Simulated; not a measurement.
Run report: MoHOF₅, molecular dynamics (part 1 of 3)

MoHOF₅, computed with RKS revPBE-d3bjatm/def2-SVP.

The geometry comes from this level: PBE0-D4/def2-TZVP. Figures and captions count atoms from 1; the log counts them from 0 in places.

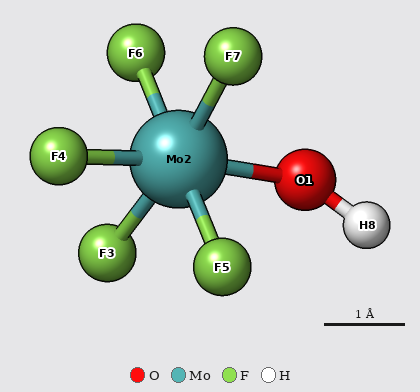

**Figure 1.** The structure as given in the input (ball-and-stick view, seen at a tilt; atoms are numbered from 1 in the order of the input). Sticks mark near contacts. Bond lengths as drawn: F–Mo 1.82 to 1.84 Å, H–O 0.96 Å and Mo–O 1.82 Å.

## Input file
```yaml
crystal:
  periodic: [false, false, false]
  atoms:
    - {symbol: O, position_ang: [-0.802804, 0.609526, -1.150204]}
    - {symbol: Mo, position_ang: [0.130340, -0.009592, 0.284743]}
    - {symbol: F, position_ang: [-1.353988, -0.736479, 1.068169]}
    - {symbol: F, position_ang: [1.112184, -0.878400, 1.556251]}
    - {symbol: F, position_ang: [0.414386, -1.520645, -0.731443]}
    - {symbol: F, position_ang: [-0.155968, 1.488409, 1.281160]}
    - {symbol: F, position_ang: [1.699181, 0.743097, -0.278734]}
    - {symbol: H, position_ang: [-1.043321, 0.304094, -2.029931]}
basis:
  gaussian: {orbitals: def2-SVP}
hamiltonian: {xc: {name: revPBE}, dispersion: d3bjatm}
md: {timestep: 1 fs, n_steps: 50, ensemble: nvt_langevin, temperature: 1000, initial_velocities: maxwell_boltzmann, friction: 0.01, seed: 538}
```

Machine: 4 threads of Intel Xeon @ 2.50GHz, 180 GiB of memory available, shared host.

Run as:
```bash
dft run in.yaml --threads 4 --pin off --events-out ev --progress --plain --max-ram 11315MiB
```

## The program's output
```
Functional definition: revPBE
  name "revPBE"
  cite "Zhang & Yang, Phys. Rev. Lett. 80, 890 (1998) doi:10.1103/PhysRevLett.80.890"
  cite "Perdew, Burke & Ernzerhof, Phys. Rev. Lett. 77, 3865 (1996) doi:10.1103/PhysRevLett.77.3865"
  parameter kappa = 1.245
  parameter beta = 0.06672455060314922
  exchange = pbe_x(kappa = kappa, mu = beta*pi^2/3)
  correlation = pbe_c(beta = beta)
1244 factors; their error is unknown
mean field evaluation 1: about -17477.5648 eV, gradient 9.6e1 eV
mean field evaluation 2: about -17208.0785 eV, gradient 3.2e2 eV
mean field evaluation 4: about -17490.8375 eV, gradient 4.1e1 eV
mean field evaluation 8: about -17493.8612 eV, gradient 7.0e-1 eV
mean field evaluation 16: about -17493.8079 eV, gradient 2.4e-3 eV
mean field -17493.80792149 eV, -642.8855833859 hartree, gradient 1.2e-5 eV, S^2 0.000000; 0 other end points of the search recorded, 0 dependent functions left out
the calculation of the forces begins
reference -17493.80801426 eV, -642.8855867950 hartree; 34, 34 occupied and 86, 86 virtual orbitals, 1244 factors
md step     0: t =     0.00 fs  T =   875.0 K  F+E_penalty+E_count = -17494.21650137 eV  E_kin = 0.904820 eV  (32 SCF iters)
these checks for a lower state are left out or cut short: starts, cluster_reference, orbital_swaps, neighbouring_geometries, increment
1244 factors; their error is unknown
mean field -17493.83039581 eV, -642.8864093018 hartree, gradient 2.0e-5 eV, S^2 0.000000; 0 other end points of the search recorded, 0 dependent functions left out
the calculation of the forces begins
reference -17493.83048858 eV, -642.8864127111 hartree; 34, 34 occupied and 86, 86 virtual orbitals, 1244 factors
md step     1: t =     1.00 fs  T =   909.0 K  F+E_penalty+E_count = -17494.23796543 eV  E_kin = 0.939928 eV  (32 SCF iters, 19 dispersion substeps)
[... from here on the SCF iterations and repeated set-up lines of each step are left out, up to the last step ...]
md step     2: t =     2.00 fs  T =   836.6 K  F+E_penalty+E_count = -17494.20261597 eV  E_kin = 0.865063 eV  (32 SCF iters, 19 dispersion substeps)
md step     3: t =     3.00 fs  T =   849.1 K  F+E_penalty+E_count = -17494.17152496 eV  E_kin = 0.878073 eV  (32 SCF iters, 19 dispersion substeps)
md step     4: t =     4.00 fs  T =   939.6 K  F+E_penalty+E_count = -17494.18018805 eV  E_kin = 0.971606 eV  (33 SCF iters, 19 dispersion substeps)
md step     5: t =     5.00 fs  T =   973.7 K  F+E_penalty+E_count = -17494.21709358 eV  E_kin = 1.006866 eV  (34 SCF iters, 19 dispersion substeps)
md step     6: t =     6.00 fs  T =   957.3 K  F+E_penalty+E_count = -17494.20444914 eV  E_kin = 0.989908 eV  (34 SCF iters, 19 dispersion substeps)
md step     7: t =     7.00 fs  T =   893.9 K  F+E_penalty+E_count = -17494.10626379 eV  E_kin = 0.924399 eV  (34 SCF iters, 19 dispersion substeps)
md step     8: t =     8.00 fs  T =   939.9 K  F+E_penalty+E_count = -17494.02898186 eV  E_kin = 0.971967 eV  (34 SCF iters, 19 dispersion substeps)
md step     9: t =     9.00 fs  T =   840.7 K  F+E_penalty+E_count = -17494.00788227 eV  E_kin = 0.869316 eV  (34 SCF iters, 19 dispersion substeps)
md step    10: t =    10.00 fs  T =   701.5 K  F+E_penalty+E_count = -17493.94027111 eV  E_kin = 0.725428 eV  (34 SCF iters, 19 dispersion substeps)
md step    11: t =    11.00 fs  T =   569.9 K  F+E_penalty+E_count = -17493.82688547 eV  E_kin = 0.589297 eV  (34 SCF iters, 19 dispersion substeps)
md step    12: t =    12.00 fs  T =   499.5 K  F+E_penalty+E_count = -17493.73960391 eV  E_kin = 0.516478 eV  (34 SCF iters, 19 dispersion substeps)
md step    13: t =    13.00 fs  T =   490.0 K  F+E_penalty+E_count = -17493.71641816 eV  E_kin = 0.506660 eV  (34 SCF iters, 19 dispersion substeps)
md step    14: t =    14.00 fs  T =   519.0 K  F+E_penalty+E_count = -17493.71965945 eV  E_kin = 0.536730 eV  (35 SCF iters, 19 dispersion substeps)
md step    15: t =    15.00 fs  T =   523.7 K  F+E_penalty+E_count = -17493.63506130 eV  E_kin = 0.541503 eV  (34 SCF iters, 19 dispersion substeps)
md step    16: t =    16.00 fs  T =   405.7 K  F+E_penalty+E_count = -17493.50096917 eV  E_kin = 0.419491 eV  (34 SCF iters, 19 dispersion substeps)
md step    17: t =    17.00 fs  T =   519.6 K  F+E_penalty+E_count = -17493.56690741 eV  E_kin = 0.537317 eV  (35 SCF iters, 19 dispersion substeps)
md step    18: t =    18.00 fs  T =   677.0 K  F+E_penalty+E_count = -17493.68032371 eV  E_kin = 0.700050 eV  (39 SCF iters, 19 dispersion substeps)
md step    19: t =    19.00 fs  T =   667.9 K  F+E_penalty+E_count = -17493.63690930 eV  E_kin = 0.690670 eV  (37 SCF iters, 19 dispersion substeps)
md step    20: t =    20.00 fs  T =   601.5 K  F+E_penalty+E_count = -17493.54818424 eV  E_kin = 0.621993 eV  (36 SCF iters, 19 dispersion substeps)
md step    21: t =    21.00 fs  T =   580.3 K  F+E_penalty+E_count = -17493.56519780 eV  E_kin = 0.600039 eV  (36 SCF iters, 19 dispersion substeps)
md step    22: t =    22.00 fs  T =   714.4 K  F+E_penalty+E_count = -17493.70017479 eV  E_kin = 0.738794 eV  (34 SCF iters, 19 dispersion substeps)
md step    23: t =    23.00 fs  T =   893.3 K  F+E_penalty+E_count = -17493.84276677 eV  E_kin = 0.923704 eV  (35 SCF iters, 19 dispersion substeps)
md step    24: t =    24.00 fs  T =   938.1 K  F+E_penalty+E_count = -17493.87367074 eV  E_kin = 0.970060 eV  (35 SCF iters, 19 dispersion substeps)
md step    25: t =    25.00 fs  T =   923.3 K  F+E_penalty+E_count = -17493.81606015 eV  E_kin = 0.954728 eV  (34 SCF iters, 19 dispersion substeps)
md step    26: t =    26.00 fs  T =   902.3 K  F+E_penalty+E_count = -17493.89311560 eV  E_kin = 0.933021 eV  (34 SCF iters, 19 dispersion substeps)
md step    27: t =    27.00 fs  T =   991.1 K  F+E_penalty+E_count = -17494.03496490 eV  E_kin = 1.024857 eV  (35 SCF iters, 19 dispersion substeps)
md step    28: t =    28.00 fs  T =   911.9 K  F+E_penalty+E_count = -17494.01849548 eV  E_kin = 0.942993 eV  (35 SCF iters, 19 dispersion substeps)
md step    29: t =    29.00 fs  T =   858.9 K  F+E_penalty+E_count = -17493.92920450 eV  E_kin = 0.888176 eV  (35 SCF iters, 19 dispersion substeps)
md step    30: t =    30.00 fs  T =   891.3 K  F+E_penalty+E_count = -17493.89206766 eV  E_kin = 0.921639 eV  (34 SCF iters, 19 dispersion substeps)
md step    31: t =    31.00 fs  T =   919.2 K  F+E_penalty+E_count = -17493.93012839 eV  E_kin = 0.950512 eV  (34 SCF iters, 19 dispersion substeps)
md step    32: t =    32.00 fs  T =   985.0 K  F+E_penalty+E_count = -17493.99337425 eV  E_kin = 1.018521 eV  (34 SCF iters, 19 dispersion substeps)
md step    33: t =    33.00 fs  T =   860.1 K  F+E_penalty+E_count = -17493.93145654 eV  E_kin = 0.889394 eV  (34 SCF iters, 19 dispersion substeps)
md step    34: t =    34.00 fs  T =   649.1 K  F+E_penalty+E_count = -17493.75271579 eV  E_kin = 0.671192 eV  (34 SCF iters, 19 dispersion substeps)
md step    35: t =    35.00 fs  T =   668.3 K  F+E_penalty+E_count = -17493.73807754 eV  E_kin = 0.691069 eV  (33 SCF iters, 19 dispersion substeps)
md step    36: t =    36.00 fs  T =   715.2 K  F+E_penalty+E_count = -17493.78039857 eV  E_kin = 0.739554 eV  (33 SCF iters, 19 dispersion substeps)
md step    37: t =    37.00 fs  T =   585.5 K  F+E_penalty+E_count = -17493.68579694 eV  E_kin = 0.605402 eV  (34 SCF iters, 19 dispersion substeps)
md step    38: t =    38.00 fs  T =   448.2 K  F+E_penalty+E_count = -17493.55498322 eV  E_kin = 0.463495 eV  (35 SCF iters, 19 dispersion substeps)
md step    39: t =    39.00 fs  T =   393.2 K  F+E_penalty+E_count = -17493.51020738 eV  E_kin = 0.406583 eV  (33 SCF iters, 19 dispersion substeps)
md step    40: t =    40.00 fs  T =   497.5 K  F+E_penalty+E_count = -17493.58482196 eV  E_kin = 0.514436 eV  (33 SCF iters, 19 dispersion substeps)
md step    41: t =    41.00 fs  T =   559.9 K  F+E_penalty+E_count = -17493.67694170 eV  E_kin = 0.578996 eV  (35 SCF iters, 19 dispersion substeps)
md step    42: t =    42.00 fs  T =   585.6 K  F+E_penalty+E_count = -17493.64211765 eV  E_kin = 0.605507 eV  (33 SCF iters, 19 dispersion substeps)
md step    43: t =    43.00 fs  T =   521.4 K  F+E_penalty+E_count = -17493.52987233 eV  E_kin = 0.539125 eV  (32 SCF iters, 19 dispersion substeps)
md step    44: t =    44.00 fs  T =   652.2 K  F+E_penalty+E_count = -17493.62007404 eV  E_kin = 0.674431 eV  (33 SCF iters, 19 dispersion substeps)
md step    45: t =    45.00 fs  T =   705.0 K  F+E_penalty+E_count = -17493.75370591 eV  E_kin = 0.729025 eV  (33 SCF iters, 19 dispersion substeps)
md step    46: t =    46.00 fs  T =   727.8 K  F+E_penalty+E_count = -17493.72428033 eV  E_kin = 0.752623 eV  (33 SCF iters, 19 dispersion substeps)
md step    47: t =    47.00 fs  T =   777.2 K  F+E_penalty+E_count = -17493.66055361 eV  E_kin = 0.803736 eV  (33 SCF iters, 19 dispersion substeps)
md step    48: t =    48.00 fs  T =   743.3 K  F+E_penalty+E_count = -17493.67562686 eV  E_kin = 0.768621 eV  (34 SCF iters, 19 dispersion substeps)
md step    49: t =    49.00 fs  T =   880.8 K  F+E_penalty+E_count = -17493.76418316 eV  E_kin = 0.910767 eV  (33 SCF iters, 19 dispersion substeps)
these checks for a lower state are left out or cut short: starts, cluster_reference, orbital_swaps, neighbouring_geometries, increment
1244 factors; their error is unknown
mean field -17493.41091999 eV, -642.8709938497 hartree, gradient 2.2e-5 eV, S^2 0.000000; 0 other end points of the search recorded, 0 dependent functions left out
the calculation of the forces begins
reference -17493.41101274 eV, -642.8709972583 hartree; 34, 34 occupied and 86, 86 virtual orbitals, 1244 factors
1244 factors; their error is unknown
mean field -17493.41091999 eV, -642.8709938497 hartree, gradient 2.3e-5 eV, S^2 0.000000; 1 other end points of the search recorded, 0 dependent functions left out
the calculation of the forces begins
reference -17493.41101274 eV, -642.8709972583 hartree; 34, 34 occupied and 86, 86 virtual orbitals, 1244 factors
md step    50: t =    50.00 fs  T =   899.6 K  F+E_penalty+E_count = -17493.81244897 eV  E_kin = 0.930242 eV  (35 SCF iters, 19 dispersion substeps)
```

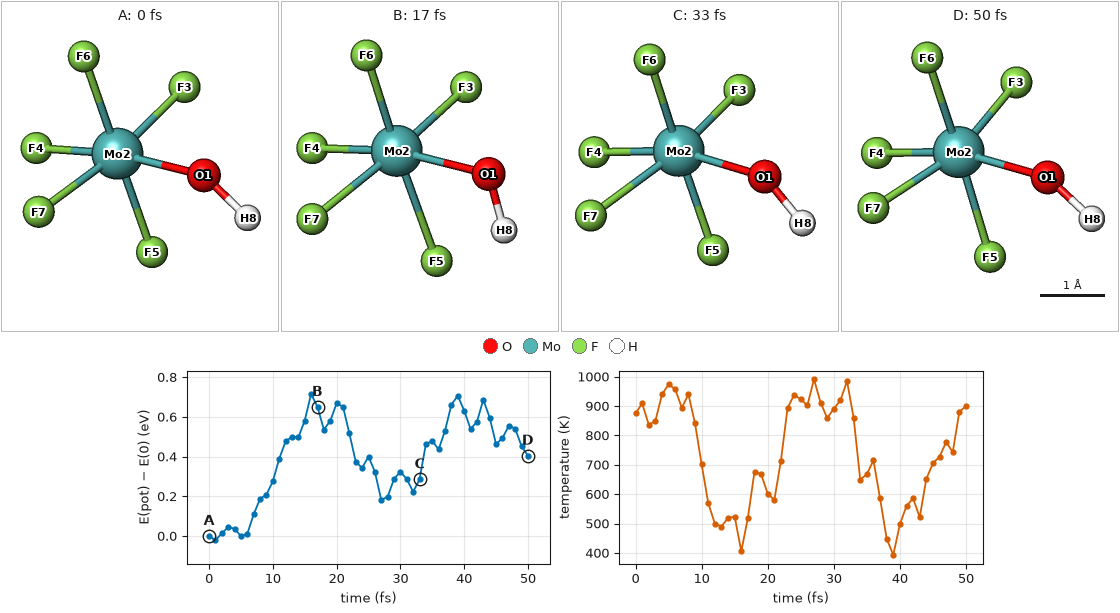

**Figure 2.** Frames of the molecular dynamics (ball-and-stick, seen at a tilt) above the curves, on which the letters mark them. The trajectory kept here has 51 frames over 50 fs. The temperature starts at 875 K, ranges from 393 to 991 K and averages 740 K over the second half. The potential energy ends 0.404 eV above its first value. After an unweighted best fit of the last frame on the first, the root-mean-square displacement is 0.16 Å, and F7 has moved furthest (0.28 Å).

```
Total energy: -17493.81254173 eV, -642.8857531764 hartree
Atom 0 at    -0.589228     0.739967    -1.313541 Å, force     0.029411     0.169639     1.058615 eV/Å
Atom 1 at     0.157754     0.058854     0.277075 Å, force    -2.573871    -0.985832    -0.502562 eV/Å
Atom 2 at    -1.317646    -0.822908     0.991875 Å, force    -0.133212     0.162749    -0.310180 eV/Å
Atom 3 at     1.060130    -0.906713     1.564661 Å, force    -0.365084    -0.712833     1.058933 eV/Å
Atom 4 at     0.729282    -1.306411    -0.855825 Å, force    -0.282540    -0.558760    -0.256080 eV/Å
Atom 5 at    -0.291019     1.623213     1.183921 Å, force    -0.017624    -0.201045     0.015135 eV/Å
Atom 6 at     1.800778     0.659548     0.166633 Å, force     3.234349     2.362077    -0.929427 eV/Å
Atom 7 at    -0.711595     0.573532    -2.262698 Å, force     0.108570    -0.235995    -0.134433 eV/Å
Dipole moment:    -0.213024     0.198655    -0.630791 e Å
```

## Trajectory as extended XYZ (Å, eV, eV/Å), 51 frames, from step=0 to step=50
```
8
Properties=species:S:1:pos:R:3:forces:R:3 step=0 time_fs=0.0 energy=-17494.21650 temperature=875.0
O    -0.8028    0.6095   -1.1502   -0.4497   0.6268  -0.3311
Mo    0.1303   -0.0096    0.2847    0.0577  -0.0381   0.0887
F    -1.3540   -0.7365    1.0682   -0.9102  -0.4486   0.4284
F     1.1122   -0.8784    1.5563    0.5987  -0.4973   0.8107
F     0.4144   -1.5206   -0.7314    0.1542  -0.8279  -0.5597
F    -0.1560    1.4884    1.2812   -0.1731   0.9266   0.6256
F     1.6992    0.7431   -0.2787    0.9320   0.4440  -0.3842
H    -1.0433    0.3041   -2.0299   -0.2096  -0.1854  -0.6783
8
Properties=species:S:1:pos:R:3:forces:R:3 step=1 time_fs=1.0 energy=-17494.23797 temperature=909.0
O    -0.8049    0.6226   -1.1515   -0.7058  -0.1224  -1.8605
Mo    0.1308   -0.0074    0.2863   -0.0375  -0.3953  -0.0949
F    -1.3560   -0.7448    1.0688   -0.7441  -0.3653   0.3310
F     1.1110   -0.8792    1.5611    0.5583  -0.4672   0.7223
F     0.4186   -1.5313   -0.7440    0.0450  -0.3525  -0.2838
F    -0.1647    1.4921    1.2792   -0.1526   0.8476   0.5652
F     1.7052    0.7386   -0.2759    0.8621   0.4185  -0.3511
H    -1.0052    0.2660   -2.0651    0.1745   0.4365   0.9718
8
Properties=species:S:1:pos:R:3:forces:R:3 step=2 time_fs=2.0 energy=-17494.20262 temperature=836.6
O    -0.8057    0.6348   -1.1545   -0.6885  -0.7163  -2.7538
Mo    0.1310   -0.0051    0.2878   -0.0897  -0.6925  -0.2726
F    -1.3581   -0.7537    1.0694   -0.5776  -0.2752   0.2324
F     1.1108   -0.8798    1.5650    0.5129  -0.4301   0.6339
F     0.4226   -1.5420   -0.7566   -0.0532   0.0798  -0.0251
F    -0.1732    1.4962    1.2782   -0.1299   0.7468   0.4898
F     1.7124    0.7345   -0.2739    0.7448   0.3738  -0.3031
H    -0.9616    0.2348   -2.0942    0.2811   0.9138   1.9985
8
Properties=species:S:1:pos:R:3:forces:R:3 step=3 time_fs=3.0 energy=-17494.17153 temperature=849.1
O    -0.8061    0.6466   -1.1594   -0.4778  -1.0815  -2.9817
Mo    0.1308   -0.0025    0.2894   -0.1241  -0.9405  -0.4395
F    -1.3610   -0.7629    1.0699   -0.3945  -0.1720   0.1268
F     1.1117   -0.8793    1.5688    0.4543  -0.3843   0.5408
F     0.4266   -1.5522   -0.7687   -0.1418   0.4665   0.2103
F    -0.1805    1.5009    1.2778   -0.1094   0.6360   0.4087
F     1.7207    0.7303   -0.2722    0.5896   0.3154  -0.2482
H    -0.9131    0.2139   -2.1087    0.2037   1.1604   2.3828
8
Properties=species:S:1:pos:R:3:forces:R:3 step=4 time_fs=4.0 energy=-17494.18019 temperature=939.6
O    -0.8073    0.6582   -1.1672   -0.1556  -1.2060  -2.5736
Mo    0.1305    0.0002    0.2914   -0.1825  -1.1633  -0.6116
F    -1.3655   -0.7732    1.0698   -0.1791  -0.0461   0.0082
F     1.1132   -0.8790    1.5729    0.3753  -0.3200   0.4329
F     0.4313   -1.5622   -0.7806   -0.2249   0.8255   0.4296
F    -0.1870    1.5065    1.2772   -0.0911   0.5126   0.3234
F     1.7293    0.7264   -0.2706    0.4132   0.2496  -0.1905
H    -0.8634    0.2046   -2.1051    0.0448   1.1477   2.1817
```

The run behind this (8 atoms in its input) took 2.4 min (wall time) on 4 threads of Intel Xeon at 2.5 GHz. The machine was shared, and the program was a development build.
